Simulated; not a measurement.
Single-point calculation, with input and output: SrTiO3

The run: single-point calculation of SrTiO3 (P4/mmm, 5 atoms in the cell). Method and program: DFT, LDA, all-electron LAPW, scalar-relativistic; levels at fixed fractional wave vectors of a strained or displaced cell, no spin polarisation.

The structure derives from an entry of the Crystallography Open Database. It belongs to a series of runs on one base structure; here: film at in-plane strain +0.02.

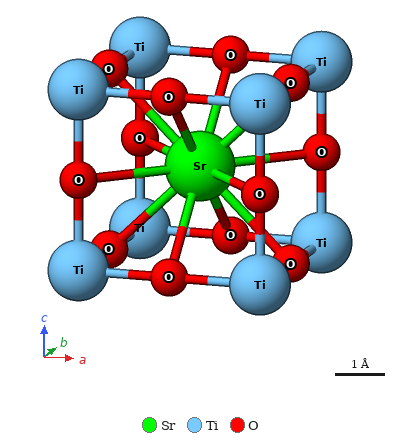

Fig. 1: The structure (ball-and-stick view of the cell of the calculation, seen slightly off an axis).

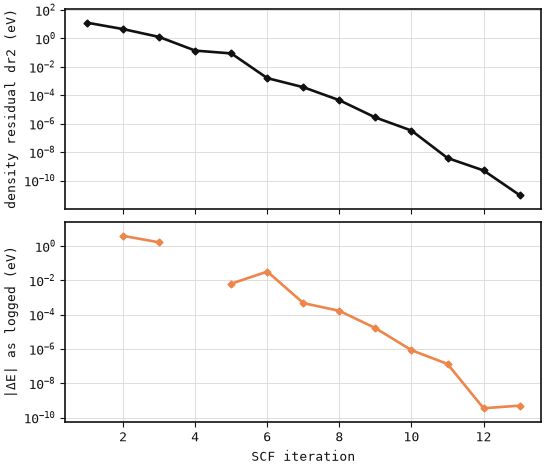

Fig. 2: Convergence of the self-consistent field: density residual dr2 and size of the energy change against the SCF iteration. The residual falls at every step.

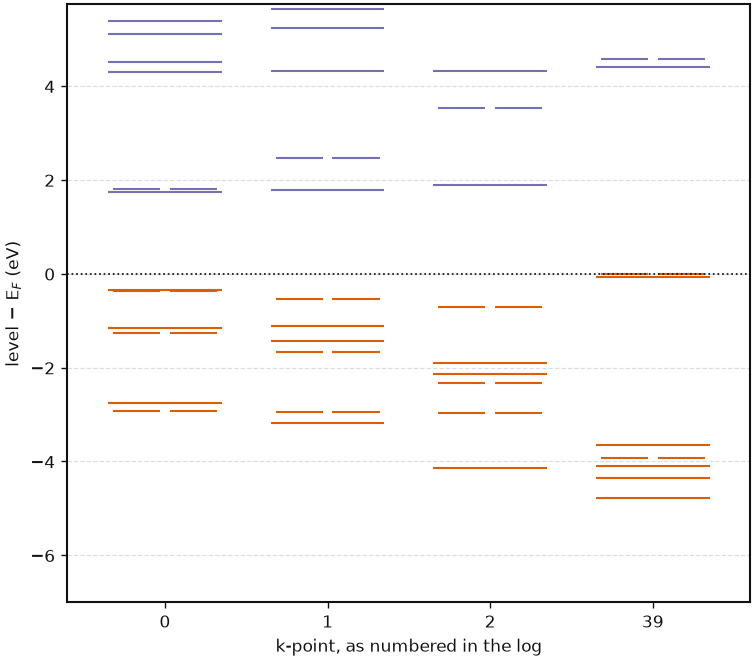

Fig. 3: Kohn–Sham levels near the Fermi level (dotted) at the few k-points that the log prints; levels within 0.02 eV of each other stand side by side. Among these points the highest filled and lowest empty levels are 1.74 eV apart, which is the gap on the mesh.

These pictures come from the run below.

## Input file
```yaml
crystal:
  lattice:
    - [3.93128843672, 0.0, 0.0]
    - [0.0, 3.93128843672, 0.0]
    - [0.0, 0.0, 3.81205382295]
  atoms:
    - { symbol: Sr, position: [0.5, 0.5, 0.5] }
    - { symbol: Ti, position: [0.0, 0.0, 0.0] }
    - { symbol: O, position: [0.5, 0.0, 0.0] }
    - { symbol: O, position: [0.0, 0.5, 0.0] }
    - { symbol: O, position: [0.0, 0.0, 0.5] }
kpoints:
  mp_grid: { grid: [6, 6, 6] }
scf:
  occupations: { method: fixed }
  convergence: { dr2_threshold: 1.0e-10 }
hamiltonian:
  xc: lda
  pseudopotentials: { kind: all_electron, lapw: { basis_error: 0.0005 } }
output:
  forces: true
  stress: true
  eigenstates:
    kpoints:
      - [0.0, 0.0, 0.0]
      - [0.5, 0.5, 0.5]
      - [-0.5, -0.5, 0.0]
      - [-0.5, 0.0, -0.5]
      - [0.0, -0.5, -0.5]
      - [0.0, -0.5, 0.0]
      - [0.0, 0.0, -0.5]
      - [-0.5, 0.0, 0.0]
  eigenvalues: true
```

Run as:
```bash
dft run input.yaml --threads 1 --pin off --max-ram 3072MiB --backend cpu --events-out ev --progress --plain --runs-dir out
```

## The program's output
```
LAPW: plane waves up to 10.983 Å⁻¹, error target 5.0e-4 eV per atom; small_component_spin mean_spin; O in spheres of 0.890 Å, 8 of its electrons in bands, Dirac shells []; Ti in spheres of 1.016 Å, 20 of its electrons in bands, Dirac shells []; Sr in spheres of 1.028 Å, 28 of its electrons in bands, Dirac shells [] (how accurate: hamiltonian.pseudopotentials.lapw.basis_error, Limitations)
Engine: dft, x86_64-unknown-linux-gnu
Pseudopotentials: kind: all_electron
Pseudopotential: Sr, LAPW, valence charge 28, lapw/all_electron/scalar/gaussian/Sr, Koelling and Harmon's equation, gaussian nucleus
Pseudopotential: Ti, LAPW, valence charge 20, lapw/all_electron/scalar/gaussian/Ti, Koelling and Harmon's equation, gaussian nucleus
Pseudopotential: O, LAPW, valence charge 8, lapw/all_electron/scalar/gaussian/O, Koelling and Harmon's equation, gaussian nucleus
Functional definition: SPW92
  exchange = slater_x
  correlation = pw_c
davidson cushion auto → on  (no smearing: the cushion is to keep the highest requested band from converging to the state above it; pin scf.eigensolver.cushion to override)
Crystal: 5 atoms, lattice volume = 58.915 Å³
Basis set: ecut = 459.6080255681809 eV, 1333 PW (Γ), exchange–correlation at level 2
Bands: 44, of which v1, the nominal top of the filled ones, is band 36 counted from 1 (35 counted from 0)
Symmetry: 16 space group operations
Space group: P4/mmm (ITA 123), of the structure as read, at distance tolerance 3.9e-5 Å
k-points: 40 of 216
Non-local potential: Sr, projectors of the file, none
Non-local potential: Ti, projectors of the file, none
Non-local potential: O, projectors of the file, none
Initial density: superposition of atomic densities (chi_scale 0.1, normalization cell, long waves kept (reshape's long-wave potential 0.00 eV rms))
Initial wavefunctions: plane waves of lowest kinetic energy (no species holds an atomic orbital)
Functional: x = slater, c = lda
iter 1 solved again at ethr=1.79e-2 eV; its pass at ethr=1.00e-1 eV (dr2=1.29e1 eV) is discarded
SCF iter   1: F=—  HF=-115727.153775 eV  |F-HF|=—  |Δ(HF+E_count)|=         —  Δρ=1.40e-1  dr2=1.29e1  ethr=1.79e-2  ⟨swp⟩=2.0  Hψ=11150  notcnv=0
preconditioner: auto → Resta (q_TF=auto, 2.821 Å⁻¹)  ε∞=3.2  [insulator: Δε(μ)=5.774 eV  Ē_g=20.128 eV  n_scr=26 (ndim 8)  ℏωp=29.8 eV  f_vac=0.000  ε∞_Penn≈3.2]
SCF iter   2: F=—  HF=-115723.170468 eV  |F-HF|=—  |Δ(HF+E_count)|=    3.98e0  Δρ=7.64e-2  dr2=4.58e0  ethr=1.79e-2  ⟨swp⟩=3.0  Hψ=5615  notcnv=0
SCF iter   3: F=—  HF=-115721.501015 eV  |F-HF|=—  |Δ(HF+E_count)|=    1.67e0  Δρ=4.29e-2  dr2=1.28e0  ethr=6.37e-3  ⟨swp⟩=3.0  Hψ=5378  notcnv=0
SCF iter   4: F=—  HF=-115721.163368 eV  |F-HF|=—  |Δ(HF+E_count)|=         —  Δρ=1.32e-2  dr2=1.40e-1  ethr=1.78e-3  ⟨swp⟩=2.9  Hψ=5543  notcnv=0
the basis was enlarged: its passes take 151.5 KiB over the memory plan, 1 of 1 planned eigensolver slots
SCF iter   5: F=—  HF=-115721.156904 eV  |F-HF|=—  |Δ(HF+E_count)|=   6.46e-3  Δρ=1.03e-2  dr2=8.88e-2  ethr=1.95e-4  ⟨swp⟩=3.0  Hψ=5750  notcnv=0  defer=1
iter 6 solved again at ethr=2.26e-6 eV; its pass at ethr=1.23e-4 eV (dr2=1.63e-3 eV) is discarded
SCF iter   6: F=—  HF=-115721.124047 eV  |F-HF|=—  |Δ(HF+E_count)|=   3.29e-2  Δρ=1.50e-3  dr2=1.62e-3  ethr=2.26e-6  ⟨swp⟩=2.1  Hψ=9476  notcnv=0
SCF iter   7: F=—  HF=-115721.123571 eV  |F-HF|=—  |Δ(HF+E_count)|=   4.76e-4  Δρ=7.35e-4  dr2=3.72e-4  ethr=2.26e-6  ⟨swp⟩=3.0  Hψ=5853  notcnv=0
SCF iter   8: F=—  HF=-115721.123404 eV  |F-HF|=—  |Δ(HF+E_count)|=   1.68e-4  Δρ=2.60e-4  dr2=4.51e-5  ethr=5.17e-7  ⟨swp⟩=2.3  Hψ=5535  notcnv=0
SCF iter   9: F=—  HF=-115721.123387 eV  |F-HF|=—  |Δ(HF+E_count)|=   1.65e-5  Δρ=6.20e-5  dr2=2.75e-6  ethr=6.26e-8  ⟨swp⟩=3.0  Hψ=5662  notcnv=0
SCF iter  10: F=—  HF=-115721.123386 eV  |F-HF|=—  |Δ(HF+E_count)|=   8.53e-7  Δρ=2.06e-5  dr2=3.30e-7  ethr=3.82e-9  ⟨swp⟩=3.0  Hψ=5620  notcnv=0
SCF iter  11: F=—  HF=-115721.123386 eV  |F-HF|=—  |Δ(HF+E_count)|=   1.34e-7  Δρ=2.38e-6  dr2=3.85e-9  ethr=4.59e-10  ⟨swp⟩=3.0  Hψ=5681  notcnv=0
SCF iter  12: F=—  HF=-115721.123386 eV  |F-HF|=—  |Δ(HF+E_count)|=  3.49e-10  Δρ=9.37e-7  dr2=5.16e-10  ethr=1.61e-11 (applied; sched 5.35e-12)  ⟨swp⟩=2.5  Hψ=5540  notcnv=0  defer=1
SCF iter  13: F=-115721.123386 eV  HF=-115721.123386 eV  |F-HF|=4.37e-11  |Δ(HF+E_count)|=  4.95e-10  Δρ=1.40e-7  dr2=9.51e-12  ethr=1.59e-11 (applied; sched 1.00e-12)  ⟨swp⟩=2.0  Hψ=5520  notcnv=0
SCF 1 converged in 13 iterations: F = -115721.123386 eV  dr2 = 9.51e-12
NSCF: frozen V_eff on 8 k-points
SCF converged after 13 iterations
Free energy (F): -115721.123386 eV
Harris-Foulkes:  -115721.123386 eV  (|F-HF|=4.37e-11)
Internal energy: -115721.123386 eV  (E = F + TS)
E sigma→0 (E₀):  -115721.123386 eV
Fermi energy:    10.774196 eV
--- Per-component energies (eV) ---
  E_band       = -9835.963715
  E_kinetic    = 118440.924433
  E_xc         = -4522.915266
  E_electrostatic = -229639.132553  (all electrons and nuclei)
  E_smearing   = -0.000000  (= −TS)
  E_closure    = 0.000000  (closes the sum)
  E_atoms      = -115677.892238  (free atoms, spherical and without spin; not in F)
  Σ components = -115721.123386   (vs F -115721.123386, Δ=0.00e0)
  Basis errors (estimates in eV, not in F): energy 2.2e-4 per atom: plane waves 2.0e-4 (1.2e-4 summed), levels above the bands 0.0e0, relativity 1.2e-8, radial functions 1.9e-5, core shells 2.0e-12; eigenvalues (radial functions only) 2.9e-6; not estimated: angular momenta, meshes, grids; target (lapw.basis_error) 5.0e-4; muffin-tin radii O 0.890 Å, Ti 1.016 Å, Sr 1.028 Å
--- Forces (eV/Å), atoms counted from 1 ---
  atom   1  Sr     0.00000000     0.00000000     0.00000000
  atom   2  Ti    -0.00000000     0.00000000     0.00000000
  atom   3  O      0.00000000     0.00000000     0.00000000
  atom   4  O      0.00000000    -0.00000000     0.00000000
  atom   5  O     -0.00000000     0.00000000     0.00000000
  max |Σ_I F_I| component: 1.77e-29 eV/Å
--- Stress (GPa, compression-positive) ---
       -7.633390       0.000000       0.000000
        0.000000      -7.633390       0.000000
        0.000000       0.000000       0.164321
  P = ⅓ Tr σ = -5.0342 GPa (-50.342 kbar)
--- Band table (eV; the first three rows and the last of 40) ---
  k-point 0: bands = ["-518.5565", "-489.3698", "-489.3176", "-489.3176", "-426.9639", "-426.9639", "-426.9474", "-313.2312", "-236.2673", "-236.2672", "-236.2672", "-108.8349", "-108.8344", "-108.8339", "-108.8335", "-108.8335", "-44.9777", "-21.7215", "-21.6032", "-21.5622", "-21.5622", "-6.4395", "-5.4457", "-5.3223", "-3.7741", "-3.7741", "-3.7273", "7.8500", "7.8500", "8.0308", "9.5130", "9.5130", "9.6222", "10.4006", "10.4006", "10.4370", "12.5171", "12.5729", "12.5729", "15.0822", "15.2982", "15.8967", "16.1702", "16.8604"]
  k-point 1: bands = ["-518.5565", "-489.3698", "-489.3176", "-489.3176", "-426.9639", "-426.9639", "-426.9474", "-313.2312", "-236.2673", "-236.2672", "-236.2672", "-108.8349", "-108.8344", "-108.8339", "-108.8335", "-108.8335", "-44.9771", "-21.7460", "-21.5954", "-21.5611", "-21.5611", "-6.4187", "-5.4691", "-5.3089", "-3.7583", "-3.7583", "-3.5279", "7.5866", "7.8241", "7.8241", "9.1122", "9.1122", "9.3505", "9.6548", "10.2367", "10.2367", "12.5669", "13.2380", "13.2380", "15.0892", "16.0120", "16.4237", "16.6956", "17.5717"]
  k-point 2: bands = ["-518.5565", "-489.3698", "-489.3176", "-489.3176", "-426.9639", "-426.9639", "-426.9474", "-313.2312", "-236.2673", "-236.2672", "-236.2672", "-108.8349", "-108.8344", "-108.8339", "-108.8335", "-108.8335", "-44.9759", "-21.7944", "-21.5797", "-21.5589", "-21.5589", "-6.5351", "-5.2817", "-5.2465", "-3.7264", "-3.7264", "-3.2110", "6.6404", "7.8004", "7.8004", "8.4471", "8.4471", "8.6323", "8.8839", "10.0602", "10.0602", "12.6711", "14.3003", "14.3003", "15.0977", "17.0786", "17.5978", "17.7393", "18.7906"]
  k-point 39: bands = ["-518.5565", "-489.3698", "-489.3176", "-489.3176", "-426.9639", "-426.9639", "-426.9474", "-313.2312", "-236.2673", "-236.2672", "-236.2672", "-108.8349", "-108.8344", "-108.8339", "-108.8335", "-108.8335", "-44.9725", "-21.6958", "-21.6527", "-21.6228", "-21.6228", "-5.0164", "-4.9714", "-4.9714", "-4.0959", "-4.0381", "-4.0381", "6.0041", "6.4309", "6.6719", "6.8545", "6.8545", "7.1297", "10.7037", "10.7742", "10.7742", "15.1762", "15.3540", "15.3540", "17.5715", "17.7280", "17.7280", "19.0459", "19.5762"]
```

## Results in brief

| quantity | value |
| --- | --- |
| outcome | converged |
| space group (tolerance 0.01 Å) | P4/mmm (123) |
| electrons in bands (core shells apart) | 72 |
| free energy | −115721.1234 eV |
| Fermi energy | 10.774 eV |
| gap on the k-point mesh | 1.74 eV |
| pressure | −5.03 GPa |
| largest force (length of the vector) | under 0.001 eV/Å |
| hardware | 1 thread of Intel Xeon @ 2.90GHz (Ice Lake), 64 GiB of memory available, shared host |
| wall time | 66 s |
| peak memory | 0.69 GiB |
